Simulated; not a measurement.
# AlBH2 (triplet): PBE, BLYP, r2SCAN, B97M-V, PBE0, B3LYP over vertical spin and charge gaps, def2-QZVPP

How well do these functionals follow the top wave-function level for AlBH2 (triplet) over vertical spin and charge gaps?

Program: an electronic-structure code, Gaussian basis. Level of theory: def2-QZVPP, all electrons in the functionals. These are calculated values, not measurements.

The runs, in order: PBE, BLYP, r2SCAN, B97M-V, PBE0, B3LYP, at charge 0, triplet; charge 0, singlet; charge 0, quintet; charge 1, doublet; charge 1, quartet.

2 further runs of the same task are left out: 2 set aside as unsound or not needed.

### 1 The system

The geometry is a PBE0/def2-TZVP stationary point (not a proven minimum).

4 atoms, charge 0, spin multiplicity 3.

Atoms are counted from 1 here; the program's logs count them from 0.

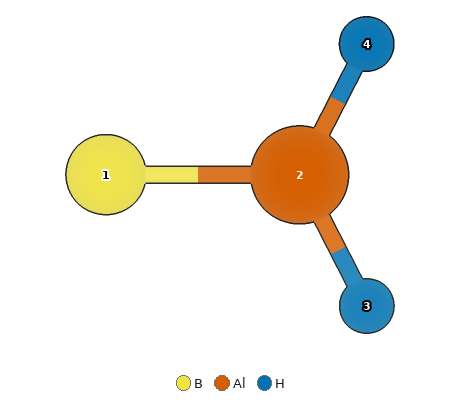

The structure; boron yellow, aluminium orange, hydrogen blue; atoms are numbered from 1 in the order of the file.

Coordinates:

```xyz
4
charge 0, multiplicity 3
B     0.0000    0.0000    1.5511
Al    0.0000    0.0000   -0.5282
H     0.0000   -1.4113   -1.2487
H     0.0000    1.4113   -1.2487
```

No dispersion term is added; B97M-V holds VV10 nonlocal correlation. B3LYP takes the VWN-RPA correlation.

The geometry shown and the zero of energy belong to the point charge 0, triplet. The yardstick, UCCSD(T), and other wave-function levels (R restricted, U unrestricted, valence and pair active spaces) come from earlier runs.

### 2 PBE, charge 0, triplet

The input, in.yaml:

```yaml
crystal:
  periodic: [false, false, false]
  atoms:
    - {symbol: B, position_ang: [0.000000, 0.000000, 1.551119]}
    - {symbol: Al, position_ang: [0.000000, 0.000000, -0.528209]}
    - {symbol: H, position_ang: [0.000000, -1.411327, -1.248716]}
    - {symbol: H, position_ang: [0.000000, 1.411327, -1.248716]}
basis:
  gaussian: {orbitals: "def2-QZVPP.json"}
magnetization: {spin_polarized: true, initial_magnetization: 2}
hamiltonian: {xc: {name: PBE}}
output: {orbitals: {seedname: orbitals}}
```

Started as:

```bash
> dft run in.yaml --threads 1 --pin off --events-out ev --progress --plain --max-ram 2393MiB
```

Output, cut to the lines that bear on the results:

```text
Functional definition: PBE
  name "PBE"
  cite "Perdew, Burke & Ernzerhof, Phys. Rev. Lett. 77, 3865 (1996) doi:10.1103/PhysRevLett.77.3865"
  parent pbe
[...]
671 factors; their error is unknown
[...]
mean field -7296.23558018 eV, -268.1317120054 hartree, gradient 2.6e-5 eV, S^2 2.003513; 4 other end points of the search recorded, 0 dependent functions left out
reference -7296.23563337 eV, -268.1317139600 hartree; 11, 9 occupied and 176, 178 virtual orbitals, 671 factors
Total energy: -7296.23563337 eV, -268.1317139600 hartree
```

Run time: 8.5 s. Hardware: 1 thread of Arm Neoverse V2, shared host; peak memory 0.3 GiB.

From the report: ⟨S²⟩ of the determinant 2.004 (pure triplet: 2.00).

### 3 PBE, charge 0, singlet

Edit in.yaml of step 2 so:

```diff
@@ -9,3 +9,3 @@
   gaussian: {orbitals: "def2-QZVPP.json"}
-magnetization: {spin_polarized: true, initial_magnetization: 2}
+magnetization: {spin_polarized: true, initial_magnetization: 0}
 hamiltonian: {xc: {name: PBE}}
```

Launched as before.

Output, cut to the lines that bear on the results:

```text
Functional definition: PBE
  name "PBE"
  cite "Perdew, Burke & Ernzerhof, Phys. Rev. Lett. 77, 3865 (1996) doi:10.1103/PhysRevLett.77.3865"
  parent pbe
[...]
671 factors; their error is unknown
[...]
mean field -7296.05216124 eV, -268.1249714836 hartree, gradient 8.0e-6 eV, S^2 0.941261; 19 other end points of the search recorded, 0 dependent functions left out
reference -7296.05221053 eV, -268.1249732953 hartree; 10, 10 occupied and 177, 177 virtual orbitals, 671 factors
Total energy: -7296.05221053 eV, -268.1249732953 hartree
```

It took 44 s on 1 thread of Arm Neoverse V2, shared host; peak memory 0.41 GiB.

From the report: ⟨S²⟩ of the determinant 0.941 (pure singlet: 0.00). The determinant is far from a pure spin state, so its energy mixes those of several spin states (harmless only where they are near-degenerate, as at dissociation).

From charge 0, triplet: +4.2 kcal/mol.

### 4 PBE, charge 0, quintet

Edit in.yaml of step 3 so:

```diff
@@ -9,3 +9,3 @@
   gaussian: {orbitals: "def2-QZVPP.json"}
-magnetization: {spin_polarized: true, initial_magnetization: 0}
+magnetization: {spin_polarized: true, initial_magnetization: 4}
 hamiltonian: {xc: {name: PBE}}
```

The command is unchanged.

Output, cut to the lines that bear on the results:

```text
Functional definition: PBE
  name "PBE"
  cite "Perdew, Burke & Ernzerhof, Phys. Rev. Lett. 77, 3865 (1996) doi:10.1103/PhysRevLett.77.3865"
  parent pbe
[...]
671 factors; their error is unknown
[...]
mean field -7292.63773910 eV, -267.9994937844 hartree, gradient 2.3e-5 eV, S^2 6.002157; 5 other end points of the search recorded, 0 dependent functions left out
reference -7292.63779256 eV, -267.9994957492 hartree; 12, 8 occupied and 175, 179 virtual orbitals, 671 factors
Total energy: -7292.63779256 eV, -267.9994957492 hartree
```

Wall time 12 s (1 thread of Arm Neoverse V2, shared host); peak memory 0.3 GiB.

From the report: ⟨S²⟩ of the determinant 6.002 (pure quintet: 6.00).

From charge 0, triplet: +83.0 kcal/mol.

### 5 PBE, charge 1, doublet

Edit in.yaml of step 4 so:

```diff
@@ -9,3 +9,4 @@
   gaussian: {orbitals: "def2-QZVPP.json"}
-magnetization: {spin_polarized: true, initial_magnetization: 4}
+total_charge: 1
+magnetization: {spin_polarized: true, initial_magnetization: 1}
 hamiltonian: {xc: {name: PBE}}
```

Launched as before.

Output, cut to the lines that bear on the results:

```text
Functional definition: PBE
  name "PBE"
  cite "Perdew, Burke & Ernzerhof, Phys. Rev. Lett. 77, 3865 (1996) doi:10.1103/PhysRevLett.77.3865"
  parent pbe
[...]
671 factors; their error is unknown
[...]
mean field -7287.90577409 eV, -267.8255972780 hartree, gradient 2.1e-5 eV, S^2 0.753385; 6 other end points of the search recorded, 0 dependent functions left out
reference -7287.90582055 eV, -267.8255989852 hartree; 10, 9 occupied and 177, 178 virtual orbitals, 671 factors
Total energy: -7287.90582055 eV, -267.8255989852 hartree
```

Wall time 13 s (1 thread of Arm Neoverse V2, shared host); peak memory 0.32 GiB.

From the report: ⟨S²⟩ of the determinant 0.753 (pure doublet: 0.75).

From charge 0, triplet: +192.1 kcal/mol.

### 6 PBE, charge 1, quartet

Edit in.yaml of step 5 so:

```diff
@@ -10,3 +10,3 @@
 total_charge: 1
-magnetization: {spin_polarized: true, initial_magnetization: 1}
+magnetization: {spin_polarized: true, initial_magnetization: 3}
 hamiltonian: {xc: {name: PBE}}
```

Launched as before.

Output, cut to the lines that bear on the results:

```text
Functional definition: PBE
  name "PBE"
  cite "Perdew, Burke & Ernzerhof, Phys. Rev. Lett. 77, 3865 (1996) doi:10.1103/PhysRevLett.77.3865"
  parent pbe
[...]
671 factors; their error is unknown
[...]
mean field -7285.29870703 eV, -267.7297893307 hartree, gradient 2.8e-5 eV, S^2 3.761880; 14 other end points of the search recorded, 0 dependent functions left out
reference -7285.29875909 eV, -267.7297912436 hartree; 11, 8 occupied and 176, 179 virtual orbitals, 671 factors
Total energy: -7285.29875909 eV, -267.7297912436 hartree
```

It took 23 s on 1 thread of Arm Neoverse V2, shared host; peak memory 0.35 GiB.

From the report: ⟨S²⟩ of the determinant 3.762 (pure quartet: 3.75).

From charge 0, triplet: +252.2 kcal/mol.

### 7 BLYP, charge 0, triplet

Edit in.yaml of step 6 so:

```diff
@@ -9,5 +9,3 @@
   gaussian: {orbitals: "def2-QZVPP.json"}
-total_charge: 1
-magnetization: {spin_polarized: true, initial_magnetization: 3}
-hamiltonian: {xc: {name: PBE}}
-output: {orbitals: {seedname: orbitals}}
+magnetization: {spin_polarized: true, initial_magnetization: 2}
+hamiltonian: {xc: {name: BLYP}}
```

Same command.

Output, cut to the lines that bear on the results:

```text
Functional definition: BLYP
  name "BLYP"
  cite "Becke, Phys. Rev. A 38, 3098 (1988) doi:10.1103/PhysRevA.38.3098"
  cite "Lee, Yang & Parr, Phys. Rev. B 37, 785 (1988) doi:10.1103/PhysRevB.37.785"
[...]
671 factors; their error is unknown
[...]
mean field -7301.06284171 eV, -268.3091105947 hartree, gradient 2.9e-5 eV, S^2 2.002720; 4 other end points of the search recorded, 0 dependent functions left out
reference -7301.06316297 eV, -268.3091224008 hartree; 11, 9 occupied and 176, 178 virtual orbitals, 671 factors
Total energy: -7301.06316297 eV, -268.3091224008 hartree
```

Run time: 10 s. Hardware: 1 thread of Arm Neoverse V2, shared host; peak memory 0.3 GiB.

From the report: ⟨S²⟩ of the determinant 2.003 (pure triplet: 2.00).

### 8 BLYP, charge 0, singlet

Edit in.yaml of step 7 so:

```diff
@@ -9,3 +9,3 @@
   gaussian: {orbitals: "def2-QZVPP.json"}
-magnetization: {spin_polarized: true, initial_magnetization: 2}
+magnetization: {spin_polarized: true, initial_magnetization: 0}
 hamiltonian: {xc: {name: BLYP}}
```

The command is unchanged.

Output, cut to the lines that bear on the results:

```text
Functional definition: BLYP
  name "BLYP"
  cite "Becke, Phys. Rev. A 38, 3098 (1988) doi:10.1103/PhysRevA.38.3098"
  cite "Lee, Yang & Parr, Phys. Rev. B 37, 785 (1988) doi:10.1103/PhysRevB.37.785"
[...]
671 factors; their error is unknown
[...]
mean field -7300.95771861 eV, -268.3052473919 hartree, gradient 8.4e-6 eV, S^2 0.914271; 19 other end points of the search recorded, 0 dependent functions left out
reference -7300.95803846 eV, -268.3052591461 hartree; 10, 10 occupied and 177, 177 virtual orbitals, 671 factors
Total energy: -7300.95803846 eV, -268.3052591461 hartree
```

Wall time 46 s (1 thread of Arm Neoverse V2, shared host); peak memory 0.41 GiB.

From the report: ⟨S²⟩ of the determinant 0.914 (pure singlet: 0.00). The determinant is far from a pure spin state, so its energy mixes those of several spin states (harmless only where they are near-degenerate, as at dissociation).

From charge 0, triplet: +2.4 kcal/mol.

### 9 BLYP, charge 0, quintet

Edit in.yaml of step 8 so:

```diff
@@ -9,3 +9,3 @@
   gaussian: {orbitals: "def2-QZVPP.json"}
-magnetization: {spin_polarized: true, initial_magnetization: 0}
+magnetization: {spin_polarized: true, initial_magnetization: 4}
 hamiltonian: {xc: {name: BLYP}}
```

The command is unchanged.

Output, cut to the lines that bear on the results:

```text
Functional definition: BLYP
  name "BLYP"
  cite "Becke, Phys. Rev. A 38, 3098 (1988) doi:10.1103/PhysRevA.38.3098"
  cite "Lee, Yang & Parr, Phys. Rev. B 37, 785 (1988) doi:10.1103/PhysRevB.37.785"
[...]
671 factors; their error is unknown
[...]
mean field -7297.07894281 eV, -268.1627050105 hartree, gradient 2.1e-5 eV, S^2 6.002730; 5 other end points of the search recorded, 0 dependent functions left out
reference -7297.07926454 eV, -268.1627168338 hartree; 12, 8 occupied and 175, 179 virtual orbitals, 671 factors
Total energy: -7297.07926454 eV, -268.1627168338 hartree
```

Run time: 13 s. Hardware: 1 thread of Arm Neoverse V2, shared host; peak memory 0.3 GiB.

From the report: ⟨S²⟩ of the determinant 6.003 (pure quintet: 6.00).

From charge 0, triplet: +91.9 kcal/mol.

### 10 BLYP, charge 1, doublet

Edit in.yaml of step 9 so:

```diff
@@ -9,3 +9,4 @@
   gaussian: {orbitals: "def2-QZVPP.json"}
-magnetization: {spin_polarized: true, initial_magnetization: 4}
+total_charge: 1
+magnetization: {spin_polarized: true, initial_magnetization: 1}
 hamiltonian: {xc: {name: BLYP}}
```

The command is unchanged.

Output, cut to the lines that bear on the results:

```text
Functional definition: BLYP
  name "BLYP"
  cite "Becke, Phys. Rev. A 38, 3098 (1988) doi:10.1103/PhysRevA.38.3098"
  cite "Lee, Yang & Parr, Phys. Rev. B 37, 785 (1988) doi:10.1103/PhysRevB.37.785"
[...]
671 factors; their error is unknown
[...]
mean field -7292.96353775 eV, -268.0114666641 hartree, gradient 1.1e-5 eV, S^2 0.752535; 7 other end points of the search recorded, 0 dependent functions left out
reference -7292.96385904 eV, -268.0114784713 hartree; 10, 9 occupied and 177, 178 virtual orbitals, 671 factors
Total energy: -7292.96385904 eV, -268.0114784713 hartree
```

It took 16 s on 1 thread of Arm Neoverse V2, shared host; peak memory 0.32 GiB.

From the report: ⟨S²⟩ of the determinant 0.753 (pure doublet: 0.75).

From charge 0, triplet: +186.8 kcal/mol.

### 11 BLYP, charge 1, quartet

Edit in.yaml of step 10 so:

```diff
@@ -10,3 +10,3 @@
 total_charge: 1
-magnetization: {spin_polarized: true, initial_magnetization: 1}
+magnetization: {spin_polarized: true, initial_magnetization: 3}
 hamiltonian: {xc: {name: BLYP}}
```

Same command.

Output, cut to the lines that bear on the results:

```text
Functional definition: BLYP
  name "BLYP"
  cite "Becke, Phys. Rev. A 38, 3098 (1988) doi:10.1103/PhysRevA.38.3098"
  cite "Lee, Yang & Parr, Phys. Rev. B 37, 785 (1988) doi:10.1103/PhysRevB.37.785"
[...]
671 factors; their error is unknown
[...]
mean field -7290.20522235 eV, -267.9101004426 hartree, gradient 2.0e-5 eV, S^2 3.761678; 13 other end points of the search recorded, 0 dependent functions left out
reference -7290.20554035 eV, -267.9101121289 hartree; 11, 8 occupied and 176, 179 virtual orbitals, 671 factors
Total energy: -7290.20554035 eV, -267.9101121289 hartree
```

It took 29 s on 1 thread of Arm Neoverse V2, shared host; peak memory 0.39 GiB.

From the report: ⟨S²⟩ of the determinant 3.762 (pure quartet: 3.75).

From charge 0, triplet: +250.4 kcal/mol.

### 12 r2SCAN, charge 0, triplet

Edit in.yaml of step 11 so:

```diff
@@ -9,4 +9,3 @@
   gaussian: {orbitals: "def2-QZVPP.json"}
-total_charge: 1
-magnetization: {spin_polarized: true, initial_magnetization: 3}
-hamiltonian: {xc: {name: BLYP}}
+magnetization: {spin_polarized: true, initial_magnetization: 2}
+hamiltonian: {xc: {name: r2SCAN}}
```

Same command.

Output, cut to the lines that bear on the results:

```text
Functional definition: r2SCAN
  name "r2SCAN"
  cite "Furness, Kaplan, Ning, Perdew & Sun, J. Phys. Chem. Lett. 11, 8208 (2020) doi:10.1021/acs.jpclett.0c02405"
  cite "Furness, Kaplan, Ning, Perdew & Sun, J. Phys. Chem. Lett. 11, 9248 (2020) doi:10.1021/acs.jpclett.0c03077"
  parent r2scan
[...]
671 factors; their error is unknown
[...]
mean field -7300.13025779 eV, -268.2748387678 hartree, gradient 2.1e-5 eV, S^2 2.006369; 4 other end points of the search recorded, 0 dependent functions left out
reference -7300.13028075 eV, -268.2748396116 hartree; 11, 9 occupied and 176, 178 virtual orbitals, 671 factors
Total energy: -7300.13028075 eV, -268.2748396116 hartree
```

Wall time 18 s (1 thread of Arm Neoverse V2, shared host); peak memory 0.35 GiB.

From the report: ⟨S²⟩ of the determinant 2.006 (pure triplet: 2.00).

### 13 r2SCAN, charge 0, singlet

Edit in.yaml of step 12 so:

```diff
@@ -9,3 +9,3 @@
   gaussian: {orbitals: "def2-QZVPP.json"}
-magnetization: {spin_polarized: true, initial_magnetization: 2}
+magnetization: {spin_polarized: true, initial_magnetization: 0}
 hamiltonian: {xc: {name: r2SCAN}}
```

Same command.

Output, cut to the lines that bear on the results:

```text
Functional definition: r2SCAN
  name "r2SCAN"
  cite "Furness, Kaplan, Ning, Perdew & Sun, J. Phys. Chem. Lett. 11, 8208 (2020) doi:10.1021/acs.jpclett.0c02405"
  cite "Furness, Kaplan, Ning, Perdew & Sun, J. Phys. Chem. Lett. 11, 9248 (2020) doi:10.1021/acs.jpclett.0c03077"
  parent r2scan
[...]
671 factors; their error is unknown
[...]
mean field -7299.87480967 eV, -268.2654512226 hartree, gradient 8.6e-6 eV, S^2 0.972045; 16 other end points of the search recorded, 0 dependent functions left out
reference -7299.87483153 eV, -268.2654520259 hartree; 10, 10 occupied and 177, 177 virtual orbitals, 671 factors
Total energy: -7299.87483153 eV, -268.2654520259 hartree
```

It took 1.7 min on 1 thread of Arm Neoverse V2, shared host; peak memory 0.47 GiB.

From the report: ⟨S²⟩ of the determinant 0.972 (pure singlet: 0.00). The determinant is far from a pure spin state, so its energy mixes those of several spin states (harmless only where they are near-degenerate, as at dissociation).

From charge 0, triplet: +5.9 kcal/mol.

### 14 r2SCAN, charge 0, quintet

Edit in.yaml of step 13 so:

```diff
@@ -9,3 +9,3 @@
   gaussian: {orbitals: "def2-QZVPP.json"}
-magnetization: {spin_polarized: true, initial_magnetization: 0}
+magnetization: {spin_polarized: true, initial_magnetization: 4}
 hamiltonian: {xc: {name: r2SCAN}}
```

Same command.

Output, cut to the lines that bear on the results:

```text
Functional definition: r2SCAN
  name "r2SCAN"
  cite "Furness, Kaplan, Ning, Perdew & Sun, J. Phys. Chem. Lett. 11, 8208 (2020) doi:10.1021/acs.jpclett.0c02405"
  cite "Furness, Kaplan, Ning, Perdew & Sun, J. Phys. Chem. Lett. 11, 9248 (2020) doi:10.1021/acs.jpclett.0c03077"
  parent r2scan
[...]
671 factors; their error is unknown
[...]
mean field -7296.75200489 eV, -268.1506902635 hartree, gradient 2.0e-5 eV, S^2 6.005732; 4 other end points of the search recorded, 0 dependent functions left out
reference -7296.75202706 eV, -268.1506910784 hartree; 12, 8 occupied and 175, 179 virtual orbitals, 671 factors
Total energy: -7296.75202706 eV, -268.1506910784 hartree
```

Run time: 23 s. Hardware: 1 thread of Arm Neoverse V2, shared host; peak memory 0.35 GiB.

From the report: ⟨S²⟩ of the determinant 6.006 (pure quintet: 6.00).

From charge 0, triplet: +77.9 kcal/mol.

### 15 r2SCAN, charge 1, doublet

Edit in.yaml of step 14 so:

```diff
@@ -9,3 +9,4 @@
   gaussian: {orbitals: "def2-QZVPP.json"}
-magnetization: {spin_polarized: true, initial_magnetization: 4}
+total_charge: 1
+magnetization: {spin_polarized: true, initial_magnetization: 1}
 hamiltonian: {xc: {name: r2SCAN}}
```

The command is unchanged.

Output, cut to the lines that bear on the results:

```text
Functional definition: r2SCAN
  name "r2SCAN"
  cite "Furness, Kaplan, Ning, Perdew & Sun, J. Phys. Chem. Lett. 11, 8208 (2020) doi:10.1021/acs.jpclett.0c02405"
  cite "Furness, Kaplan, Ning, Perdew & Sun, J. Phys. Chem. Lett. 11, 9248 (2020) doi:10.1021/acs.jpclett.0c03077"
  parent r2scan
[...]
671 factors; their error is unknown
[...]
mean field -7291.67146021 eV, -267.9639836901 hartree, gradient 4.9e-5 eV, S^2 0.755848; 3 other end points of the search recorded, 0 dependent functions left out
reference -7291.67147708 eV, -267.9639843102 hartree; 10, 9 occupied and 177, 178 virtual orbitals, 671 factors
Total energy: -7291.67147708 eV, -267.9639843102 hartree
```

Run time: 18 s. Hardware: 1 thread of Arm Neoverse V2, shared host; peak memory 0.35 GiB.

From the report: ⟨S²⟩ of the determinant 0.756 (pure doublet: 0.75).

From charge 0, triplet: +195.1 kcal/mol.

### 16 r2SCAN, charge 1, quartet

Edit in.yaml of step 15 so:

```diff
@@ -10,3 +10,3 @@
 total_charge: 1
-magnetization: {spin_polarized: true, initial_magnetization: 1}
+magnetization: {spin_polarized: true, initial_magnetization: 3}
 hamiltonian: {xc: {name: r2SCAN}}
```

The command is unchanged.

Output, cut to the lines that bear on the results:

```text
Functional definition: r2SCAN
  name "r2SCAN"
  cite "Furness, Kaplan, Ning, Perdew & Sun, J. Phys. Chem. Lett. 11, 8208 (2020) doi:10.1021/acs.jpclett.0c02405"
  cite "Furness, Kaplan, Ning, Perdew & Sun, J. Phys. Chem. Lett. 11, 9248 (2020) doi:10.1021/acs.jpclett.0c03077"
  parent r2scan
[...]
671 factors; their error is unknown
[...]
mean field -7289.11218409 eV, -267.8699320278 hartree, gradient 5.8e-6 eV, S^2 3.779031; 10 other end points of the search recorded, 0 dependent functions left out
reference -7289.11220254 eV, -267.8699327056 hartree; 11, 8 occupied and 176, 179 virtual orbitals, 671 factors
Total energy: -7289.11220254 eV, -267.8699327056 hartree
```

It took 40 s on 1 thread of Arm Neoverse V2, shared host; peak memory 0.43 GiB.

From the report: ⟨S²⟩ of the determinant 3.779 (pure quartet: 3.75).

From charge 0, triplet: +254.1 kcal/mol.

### 17 B97M-V, charge 0, triplet

Edit in.yaml of step 16 so:

```diff
@@ -9,4 +9,3 @@
   gaussian: {orbitals: "def2-QZVPP.json"}
-total_charge: 1
-magnetization: {spin_polarized: true, initial_magnetization: 3}
-hamiltonian: {xc: {name: r2SCAN}}
+magnetization: {spin_polarized: true, initial_magnetization: 2}
+hamiltonian: {xc: {name: B97M-V}}
```

The command is unchanged.

Output, cut to the lines that bear on the results:

```text
Functional definition: B97M-V
  name "B97M-V"
  cite "Mardirossian & Head-Gordon, J. Chem. Phys. 142, 074111 (2015) doi:10.1063/1.4907719"
  cite "Becke, J. Chem. Phys. 107, 8554 (1997) doi:10.1063/1.475007"
  cite "Vydrov & Van Voorhis, J. Chem. Phys. 133, 244103 (2010) doi:10.1063/1.3521275"
  # Of w^i u^j: cxij and so on, Table III.
[...]
  gx(w, u) = cx00 + cx01*u + cx02*u^2 + (cx10 + cx11*u)*w
[...]
  gos(w, u) = cos00 + cos01*u + cos03*u^3 + cos10*w + cos32*w^3*u^2
[...]
      + integral(e_c_pw_mod_opposite_spin*gos(b97_w_opposite, b97_u_opposite)) + vv10(b, c)
671 factors; their error is unknown
[...]
mean field -7300.22322849 eV, -268.2782553781 hartree, gradient 2.8e-5 eV, S^2 2.004495; 4 other end points of the search recorded, 0 dependent functions left out
reference -7300.22330453 eV, -268.2782581722 hartree; 11, 9 occupied and 176, 178 virtual orbitals, 671 factors
Total energy: -7300.22330453 eV, -268.2782581722 hartree
```

Run time: 28 s. Hardware: 1 thread of Arm Neoverse V2, shared host; peak memory 0.4 GiB.

From the report: ⟨S²⟩ of the determinant 2.004 (pure triplet: 2.00).

### 18 B97M-V, charge 0, singlet

Edit in.yaml of step 17 so:

```diff
@@ -9,3 +9,3 @@
   gaussian: {orbitals: "def2-QZVPP.json"}
-magnetization: {spin_polarized: true, initial_magnetization: 2}
+magnetization: {spin_polarized: true, initial_magnetization: 0}
 hamiltonian: {xc: {name: B97M-V}}
```

The command is unchanged.

Output, cut to the lines that bear on the results:

```text
Functional definition: B97M-V
  name "B97M-V"
  cite "Mardirossian & Head-Gordon, J. Chem. Phys. 142, 074111 (2015) doi:10.1063/1.4907719"
  cite "Becke, J. Chem. Phys. 107, 8554 (1997) doi:10.1063/1.475007"
  cite "Vydrov & Van Voorhis, J. Chem. Phys. 133, 244103 (2010) doi:10.1063/1.3521275"
  # Of w^i u^j: cxij and so on, Table III.
[...]
  gx(w, u) = cx00 + cx01*u + cx02*u^2 + (cx10 + cx11*u)*w
[...]
  gos(w, u) = cos00 + cos01*u + cos03*u^3 + cos10*w + cos32*w^3*u^2
[...]
      + integral(e_c_pw_mod_opposite_spin*gos(b97_w_opposite, b97_u_opposite)) + vv10(b, c)
671 factors; their error is unknown
[...]
mean field -7299.84691447 eV, -268.2644260927 hartree, gradient 8.8e-6 eV, S^2 0.863390; 15 other end points of the search recorded, 0 dependent functions left out
reference -7299.84698581 eV, -268.2644287146 hartree; 10, 10 occupied and 177, 177 virtual orbitals, 671 factors
Total energy: -7299.84698581 eV, -268.2644287146 hartree
```

Wall time 2.2 min (1 thread of Arm Neoverse V2, shared host); peak memory 0.53 GiB.

From the report: ⟨S²⟩ of the determinant 0.863 (pure singlet: 0.00). The determinant is far from a pure spin state, so its energy mixes those of several spin states (harmless only where they are near-degenerate, as at dissociation).

From charge 0, triplet: +8.7 kcal/mol.

[end of part 1 of 2]
